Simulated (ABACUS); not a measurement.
## SrO: band-structure run

SrO (Fm-3m, 2 atoms in the cell), computed with Kohn-Sham DFT of a periodic cell, BLYP, PseudoDojo NC SR 0.4.1 PBE standard, no spin polarisation (ABACUS 3.10.1).

The structure derives from an entry of the Crystallography Open Database. It belongs to a series of runs on one base structure; here: bands on the converged density.

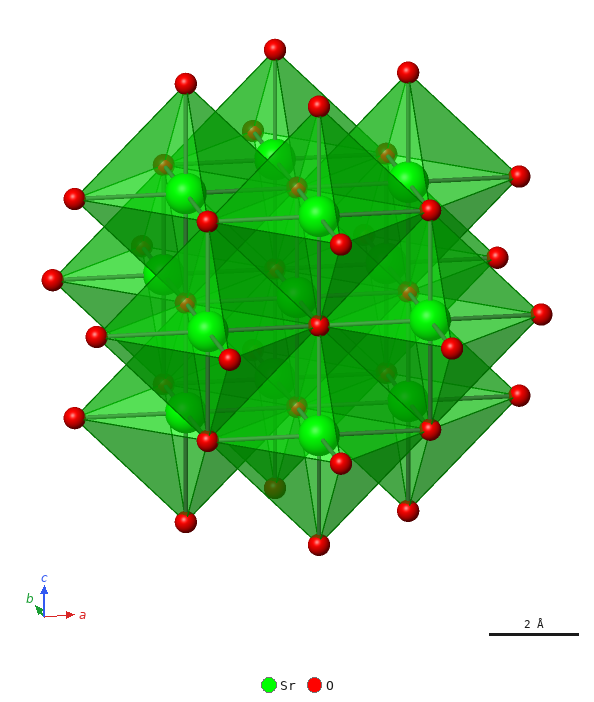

**Figure 1.** The structure as given in the input (polyhedral view of the cell 4 times as large as that of the calculation, set on its symmetry axes, seen slightly off an axis; polyhedra are completed across the faces of the cell).

**Input**
```
INPUT_PARAMETERS
suffix              SrO
calculation         nscf
basis_type          pw
pseudo_dir          ./
symmetry            -1
dft_functional      GGA_X_B88+GGA_C_LYP
ecutwfc             84.0
pseudo_rcut         10
nspin               1
nbands              18
ks_solver           dav
smearing_method     fd
smearing_sigma      0.00367493
scf_thr             1e-08
scf_nmax            100
mixing_type         broyden
mixing_beta         0.7
init_chg            file
pw_diag_thr         1e-07
out_band            1
kpar                4
```

**File STRU**
```
ATOMIC_SPECIES
Sr 87.6200 Sr.upf
O 15.9990 O.upf

LATTICE_CONSTANT
1.8897261246

LATTICE_VECTORS
0.0000000000 2.5663000000 2.5663000000
2.5663000000 0.0000000000 2.5663000000
2.5663000000 2.5663000000 0.0000000000

ATOMIC_POSITIONS
Direct

Sr
0.0
1
0.5000000000 0.5000000000 0.5000000000 1 1 1

O
0.0
1
0.0000000000 0.0000000000 0.0000000000 1 1 1
```

**File KPT**
```
K_POINTS
12
Line
0.00000000 0.00000000 0.00000000 10 // G
0.50000000 0.00000000 0.50000000 10 // X
0.50000000 0.25000000 0.75000000 10 // W
0.37500000 0.37500000 0.75000000 10 // K
0.00000000 0.00000000 0.00000000 10 // G
0.50000000 0.50000000 0.50000000 10 // L
0.62500000 0.25000000 0.62500000 10 // U
0.50000000 0.25000000 0.75000000 10 // W
0.50000000 0.50000000 0.50000000 10 // L
0.37500000 0.37500000 0.75000000 1 // K
0.62500000 0.25000000 0.62500000 10 // U
0.50000000 0.00000000 0.50000000 1 // X
```

Launched with:
```bash
OMP_NUM_THREADS=1 mpirun -np 4 abacus > log
```

**What the program printed**
```
ABACUS v3.10.1

               Atomic-orbital Based Ab-initio Computation at UStc

 ------------------------------------------------------------------------------------

 READING GENERAL INFORMATION
                           global_out_dir = OUT.SrO/
                           global_in_card = INPUT
                               pseudo_dir = ./
                              orbital_dir =
                                    DSIZE = 4
                                    GSIZE = 1

 READING UNITCELL INFORMATION
                                    ntype = 2
                  lattice constant (Bohr) = 1.88973
              lattice constant (Angstrom) = 1

 READING ATOM TYPE 1
                               atom label = Sr
                      L=0, number of zeta = 1
                      L=1, number of zeta = 1
                      L=2, number of zeta = 1
             number of atom for this type = 1

 READING ATOM TYPE 2
                               atom label = O
                      L=0, number of zeta = 1
                      L=1, number of zeta = 1
                      L=2, number of zeta = 1
             number of atom for this type = 1

                        TOTAL ATOM NUMBER = 2
DIRECT COORDINATES
    atom                   x                   y                   z     mag                  vx                  vy                  vz
taud_Sr1            0.5000000000        0.5000000000        0.5000000000  0.0000        0.0000000000        0.0000000000        0.0000000000
taud_O1            0.0000000000        0.0000000000        0.0000000000  0.0000        0.0000000000        0.0000000000        0.0000000000

                          Volume (Bohr^3) = 228.112
                             Volume (A^3) = 33.8027

 Lattice vectors: (Cartesian coordinate: in unit of a_0)
                   +0             +2.5663             +2.5663
              +2.5663                  +0             +2.5663
              +2.5663             +2.5663                  +0
 Reciprocal vectors: (Cartesian coordinate: in unit of 2 pi/a_0)
            -0.194833           +0.194833           +0.194833
            +0.194833           -0.194833           +0.194833
            +0.194833           +0.194833           -0.194833
 The esolver type has been set to : ksdft_pw

                PAO radial cut off (Bohr) = 10

 Read in pseudopotential file is Sr.upf
                     pseudopotential type = NC
          exchange-correlation functional = PBE
                 nonlocal core correction = 1
                        valence electrons = 10
                                     lmax = 2
                           number of zeta = 3
                     number of projectors = 6
                           L of projector = 0
                           L of projector = 0
                           L of projector = 1
                           L of projector = 1
                           L of projector = 2
                           L of projector = 2
 XC functional updated to : GGA_X_B88+GGA_C_LYP
          exchange-correlation functional = GGA_X_B88+GGA_C_LYP
                PAO radial cut off (Bohr) = 10

 Read in pseudopotential file is O.upf
                     pseudopotential type = NC
          exchange-correlation functional = PBE
                 nonlocal core correction = 1
                        valence electrons = 6
                                     lmax = 2
                           number of zeta = 2
                     number of projectors = 5
                           L of projector = 0
                           L of projector = 0
                           L of projector = 1
                           L of projector = 1
                           L of projector = 2
 XC functional updated to : GGA_X_B88+GGA_C_LYP
          exchange-correlation functional = GGA_X_B88+GGA_C_LYP
     initial pseudo atomic orbital number = 9

 SETUP THE ELECTRONS NUMBER
            electron number of element Sr = 10
      total electron number of element Sr = 10
             electron number of element O = 6
       total electron number of element O = 6
            AUTOSET number of electrons:  = 16
                           occupied bands = 8
                                   NBANDS = 18
                                   NLOCAL = 18

%%%%%%%%%%%%%%%%%%%%%%%%%%%%%%%%%%%%%%%%%%%%%%%%%%%%%%%%%%%%%%%%%%%%%%%%%%%%%%%%%%%%%%%%%%%%%%%%%%%%%%%%%%
 Warning: the number of valence electrons in pseudopotential > 2 for Sr: [Kr] 5s2
 Pseudopotentials with additional electrons can yield (more) accurate outcomes, but may be less efficient.
 If you're confident that your chosen pseudopotential is appropriate, you can safely ignore this warning.
%%%%%%%%%%%%%%%%%%%%%%%%%%%%%%%%%%%%%%%%%%%%%%%%%%%%%%%%%%%%%%%%%%%%%%%%%%%%%%%%%%%%%%%%%%%%%%%%%%%%%%%%%%

 SETUP THE PLANE WAVE BASIS
 energy cutoff for charge/potential (unit:Ry) = 336
            fft grid for charge/potential = [ 45, 45, 45 ]
                        fft grid division = [ 1, 1, 1 ]
        big fft grid for charge/potential = [ 45, 45, 45 ]
                                     nbxx = 91125
                                     nrxx = 91125

 SETUP PLANE WAVES FOR CHARGE/POTENTIAL
                    number of plane waves = 23589
                         number of sticks = 1075

 PARALLEL PW FOR CHARGE/POTENTIAL
     PROC   COLUMNS(POT)             PW
        1           1075          23589
 --------------- sum -------------------
        1           1075          23589
                            number of |g| = 269
                                  max |g| = 30.3679
                                  min |g| = 0

----------- Double Check Mixing Parameters Begin ------------
mixing_type: broyden
mixing_beta: 0.7
mixing_gg0: 1
mixing_gg0_min: 0.1
mixing_ndim: 8
----------- Double Check Mixing Parameters End ------------

 SETUP K-POINTS
                                    nspin = 1
                                   nkstot = 102
K-POINTS DIRECT COORDINATES
 KPOINTS    DIRECT_X    DIRECT_Y    DIRECT_Z  WEIGHT
       1  0.00000000  0.00000000  0.00000000  1.0000
       2  0.05000000  0.00000000  0.05000000  1.0000
       3  0.10000000  0.00000000  0.10000000  1.0000
       4  0.15000000  0.00000000  0.15000000  1.0000
       5  0.20000000  0.00000000  0.20000000  1.0000
       6  0.25000000  0.00000000  0.25000000  1.0000
       7  0.30000000  0.00000000  0.30000000  1.0000
       8  0.35000000  0.00000000  0.35000000  1.0000
       9  0.40000000  0.00000000  0.40000000  1.0000
      10  0.45000000  0.00000000  0.45000000  1.0000
      11  0.50000000  0.00000000  0.50000000  1.0000
      12  0.50000000  0.02500000  0.52500000  1.0000
      13  0.50000000  0.05000000  0.55000000  1.0000
      14  0.50000000  0.07500000  0.57500000  1.0000
      15  0.50000000  0.10000000  0.60000000  1.0000
      16  0.50000000  0.12500000  0.62500000  1.0000
      17  0.50000000  0.15000000  0.65000000  1.0000
      18  0.50000000  0.17500000  0.67500000  1.0000
      19  0.50000000  0.20000000  0.70000000  1.0000
      20  0.50000000  0.22500000  0.72500000  1.0000
      21  0.50000000  0.25000000  0.75000000  1.0000
      22  0.48750000  0.26250000  0.75000000  1.0000
      23  0.47500000  0.27500000  0.75000000  1.0000
      24  0.46250000  0.28750000  0.75000000  1.0000
      25  0.45000000  0.30000000  0.75000000  1.0000
      26  0.43750000  0.31250000  0.75000000  1.0000
      27  0.42500000  0.32500000  0.75000000  1.0000
      28  0.41250000  0.33750000  0.75000000  1.0000
      29  0.40000000  0.35000000  0.75000000  1.0000
      30  0.38750000  0.36250000  0.75000000  1.0000
[... 72 further k points ...]

           k-point number in this process = 26
       minimum distributed K point number = 25

[... K-POINTS CARTESIAN COORDINATES: 26 rows ...]

[... K-POINTS DIRECT COORDINATES: 26 rows ...]

 SETUP PLANE WAVES FOR WAVE FUNCTIONS
     energy cutoff for wavefunc (unit:Ry) = 84
              fft grid for wave functions = [ 45, 45, 45 ]
                    number of plane waves = 3719
                         number of sticks = 313

 PARALLEL PW FOR WAVE FUNCTIONS
     PROC   COLUMNS(POT)             PW
        1            313           3719
 --------------- sum -------------------
        1            313           3719

 SETUP NONLOCAL PSEUDOPOTENTIALS IN PLANE WAVE BASIS
 Sr non-local projectors:
 projector 1 L=0
 projector 2 L=0
 projector 3 L=1
 projector 4 L=1
 projector 5 L=2
 projector 6 L=2
 O non-local projectors:
 projector 1 L=0
 projector 2 L=0
 projector 3 L=1
 projector 4 L=1
 projector 5 L=2
      TOTAL NUMBER OF NONLOCAL PROJECTORS = 31

 Init Non-Local PseudoPotential table :
 Init Non-Local-Pseudopotential done.

                                     npwx = 2996

 Make real space PAO into reciprocal space.
       max mesh points in Pseudopotential = 1001
     dq(describe PAO in reciprocal space) = 0.01
                                    max q = 1104

 number of pseudo atomic orbitals for Sr is 3
WARNING: norm of atomic wavefunction # 3 of atomic type Sr is 0.997913, renormalized

 number of pseudo atomic orbitals for O is 2

 -------------------------------------------
 NONSELF-CONSISTENT
 -------------------------------------------
                                 init_chg = file
 try to read charge from file
 Read in the charge density: OUT.SrO//SrO-CHARGE-DENSITY.restart

 PW ALGORITHM --------------- ION=   1  ELEC=   1--------------------------------
 k(1/102) Iter steps (avg)=13 threshold=1e-07
 k(2/102) Iter steps (avg)=15 threshold=1e-07
 k(3/102) Iter steps (avg)=16 threshold=1e-07
 k(4/102) Iter steps (avg)=15 threshold=1e-07
 k(5/102) Iter steps (avg)=14 threshold=1e-07
 k(6/102) Iter steps (avg)=13 threshold=1e-07
 k(7/102) Iter steps (avg)=13 threshold=1e-07
 k(8/102) Iter steps (avg)=14 threshold=1e-07
 k(9/102) Iter steps (avg)=18 threshold=1e-07
 k(10/102) Iter steps (avg)=17 threshold=1e-07
 k(11/102) Iter steps (avg)=16 threshold=1e-07
 k(12/102) Iter steps (avg)=17 threshold=1e-07
 k(13/102) Iter steps (avg)=16 threshold=1e-07
 k(14/102) Iter steps (avg)=15 threshold=1e-07
 k(15/102) Iter steps (avg)=15 threshold=1e-07
 k(16/102) Iter steps (avg)=15 threshold=1e-07
 k(17/102) Iter steps (avg)=17 threshold=1e-07
 k(18/102) Iter steps (avg)=15 threshold=1e-07
 k(19/102) Iter steps (avg)=16 threshold=1e-07
 k(20/102) Iter steps (avg)=17 threshold=1e-07
 k(21/102) Iter steps (avg)=14 threshold=1e-07
 k(22/102) Iter steps (avg)=17 threshold=1e-07
 k(23/102) Iter steps (avg)=17 threshold=1e-07
 k(24/102) Iter steps (avg)=17 threshold=1e-07
 k(25/102) Iter steps (avg)=17 threshold=1e-07
 k(26/102) Iter steps (avg)=17 threshold=1e-07
[... levels at 26 k points of this process ...]

 Density error is 0.00000000000
                          Error Threshold = 1.00000000000e-07
----------------------------------------------------------
     Energy           Rydberg                 eV
----------------------------------------------------------
 E_KohnSham     -101.5983209277      -1382.3160718490
 E_KS(sigma->0) -101.5983209277      -1382.3160718490
 E_Harris       -101.5983209277      -1382.3160718490
 E_band         -3.6124379688        -49.1497400477
 E_one_elec     -15.3361862609       -208.6595187377
 E_Hartree      16.6725740734        226.8420077259
 E_xc           -25.1645274660       -342.3809610150
 E_Ewald        -77.7701812742       -1058.1175998222
 E_entropy(-TS) -0.0000000000        -0.0000000000
 E_descf        0.0000000000         0.0000000000
 E_exx          0.0000000000         0.0000000000
 E_Fermi        0.7427242647         10.1052820424
----------------------------------------------------------

 charge density convergence is achieved
 final etot is -1382.3160718 eV
 EFERMI = 10.105282042 eV

 STATE ENERGY(eV) AND OCCUPATIONS    NSPIN == 1
 1/26 kpoint (Cartesian) = 0.0000 0.0000 0.0000 (2975 pws)
       1       -23.8873      0.0196078
       2       -6.56134      0.0196078
       3       -5.51920      0.0196078
       4       -5.51920      0.0196078
       5       -5.51920      0.0196078
       6        8.46265      0.0196078
       7        8.46265      0.0196078
       8        8.46265      0.0196078
       9        12.7376    2.68291e-25
      10        14.7391    1.10604e-42
      11        14.7391    1.10604e-42
      12        14.7391    1.10604e-42
      13        16.9141    1.41827e-61
      14        16.9141    1.41827e-61
      15        21.3815        0.00000
      16        31.7015        0.00000
      17        31.7015        0.00000
      18        31.7015        0.00000

 2/26 kpoint (Cartesian) = 0.0000 0.019483 0.0000 (2939 pws)
       1       -23.8828      0.0196078
       2       -6.66068      0.0196078
       3       -5.52844      0.0196078
       4       -5.52844      0.0196078
       5       -5.41851      0.0196078
       6        8.30321      0.0196078
       7        8.44985      0.0196078
       8        8.44985      0.0196078
       9        12.8904    1.26236e-26
      10        14.6175    1.25953e-41
      11        14.8474    1.26745e-43
      12        14.8474    1.26745e-43
      13        16.9481    7.18271e-62
      14        17.0594    7.76304e-63
      15        21.6009        0.00000
      16        31.5747        0.00000
      17        31.5747        0.00000
      18        31.5839        0.00000

 3/26 kpoint (Cartesian) = 0.0000 0.038967 0.0000 (2958 pws)
       1       -23.8698      0.0196078
       2       -6.86776      0.0196078
       3       -5.55522      0.0196078
       4       -5.55522      0.0196078
       5       -5.21462      0.0196078
       6        7.93144      0.0196078
       7        8.41718      0.0196078
       8        8.41718      0.0196078
       9        13.2608    7.65083e-30
      10        14.2977    7.53832e-39
      11        15.1614    2.37581e-46
      12        15.1614    2.37581e-46
      13        17.0486    9.61866e-63
      14        17.4634    2.40290e-66
      15        22.2127        0.00000
      16        30.9965        0.00000
      17        30.9965        0.00000
      18        31.2745        0.00000

 4/26 kpoint (Cartesian) = 0.0000 0.058450 0.0000 (2958 pws)
       1       -23.8497      0.0196078
       2       -7.07535      0.0196078
       3       -5.59677      0.0196078
       4       -5.59677      0.0196078
       5       -5.03356      0.0196078
       6        7.53748      0.0196078
       7        8.37822      0.0196078
       8        8.37822      0.0196078
       9        13.7157    8.56534e-34
      10        13.8715    3.79346e-35
      11        15.6515    1.31316e-50
      12        15.6515    1.31316e-50
      13        17.2110    3.73763e-64
      14        18.0261    3.11027e-71
      15        23.1205        0.00000
      16        29.9515        0.00000
      17        29.9515        0.00000
      18        30.7776        0.00000

 5/26 kpoint (Cartesian) = 0.0000 0.077933 0.0000 (2946 pws)
       1       -23.8243      0.0196078
       2       -7.23405      0.0196078
       3       -5.64882      0.0196078
       4       -5.64882      0.0196078
       5       -4.94657      0.0196078
       6        7.25942      0.0196078
       7        8.34682      0.0196078
       8        8.34682      0.0196078
       9        13.4178    3.31246e-31
      10        14.1945    5.93658e-38
      11        16.2766    4.89093e-56
      12        16.2766    4.89093e-56
      13        17.4269    4.98524e-66
      14        18.5915    3.81850e-76
      15        24.2362        0.00000
      16        28.8140        0.00000
      17        28.8140        0.00000
      18        29.5305        0.00000

 6/26 kpoint (Cartesian) = 0.0000 0.097417 0.0000 (2906 pws)
       1       -23.7963      0.0196078
       2       -7.32092      0.0196078
       3       -5.70613      0.0196078
       4       -5.70613      0.0196078
       5       -4.98842      0.0196078
       6        7.16461      0.0196078
       7        8.33157      0.0196078
       8        8.33157      0.0196078
       9        12.9875    1.80917e-27
      10        14.6858    3.21270e-42
      11        16.9874    3.27432e-62
      12        16.9874    3.27432e-62
      13        17.6831    2.96511e-68
      14        19.0021    1.03724e-79
      15        25.4923        0.00000
      16        27.7525        0.00000
      17        27.7525        0.00000
      18        27.8511        0.00000

[... levels at 20 further k points ...]

 --------------------------------------------
 !FINAL_ETOT_IS -1382.316071849045 eV
 --------------------------------------------

 Output bands in file: OUT.SrO/BANDS_1.dat
```

**Standard output**
```
ABACUS v3.10.1

               Atomic-orbital Based Ab-initio Computation at UStc

 dft_functional readin is: GGA_X_B88+GGA_C_LYP
 dft_functional in pseudopot file is: PBE
 Please make sure this is what you need
 dft_functional readin is: GGA_X_B88+GGA_C_LYP
 dft_functional in pseudopot file is: PBE
 Please make sure this is what you need

%%%%%%%%%%%%%%%%%%%%%%%%%%%%%%%%%%%%%%%%%%%%%%%%%%%%%%%%%%%%%%%%%%%%%%%%%%%%%%%%%%%%%%%%%%%%%%%%%%%%%%%%%
 Warning: the number of valence electrons in pseudopotential > 2 for Sr: [Kr] 5s2
 Pseudopotentials with additional electrons can yield (more) accurate outcomes, but may be less efficient.
 If you're confident that your chosen pseudopotential is appropriate, you can safely ignore this warning.
%%%%%%%%%%%%%%%%%%%%%%%%%%%%%%%%%%%%%%%%%%%%%%%%%%%%%%%%%%%%%%%%%%%%%%%%%%%%%%%%%%%%%%%%%%%%%%%%%%%%%%%%%

 UNIFORM GRID DIM        : 45 * 45 * 45
 UNIFORM GRID DIM(BIG)   : 45 * 45 * 45
func,idGGA_X_B88 106
func,idGGA_C_LYP 131
 ---------------------------------------------------------
 ---------------------------------------------------------
 SPIN    KPOINTS         PROCESSORS  THREADS
 1       102             4           4
 ---------------------------------------------------------
 Use plane wave basis
 ---------------------------------------------------------
 ELEMENT NATOM       XC
 Sr      1
 O       1
 ---------------------------------------------------------
 Initial plane wave basis and FFT box
 ---------------------------------------------------------
 -------------------------------------------
 NONSELF-CONSISTENT :
 -------------------------------------------
 START CHARGE      : file
 ITER       ETOT/eV          EDIFF/eV         DRHO     TIME/s
 DA1     -1.38231607e+03   0.00000000e+00   0.0000e+00   8.72
```

**Key numbers**

- outcome: converged
- space group (tolerance 0.01 Å): Fm-3m (225)
- electrons treated: 16
- Fermi energy of the self-consistent step: 10.881 eV
- gap on the band path: 3.44 eV
- hardware: 4 threads of Intel Xeon @ 2.90GHz (Ice Lake), 16 GiB of memory available, shared host
- wall time: 9.2 s (CPU time 37 s)
- peak memory: 0.4 GiB
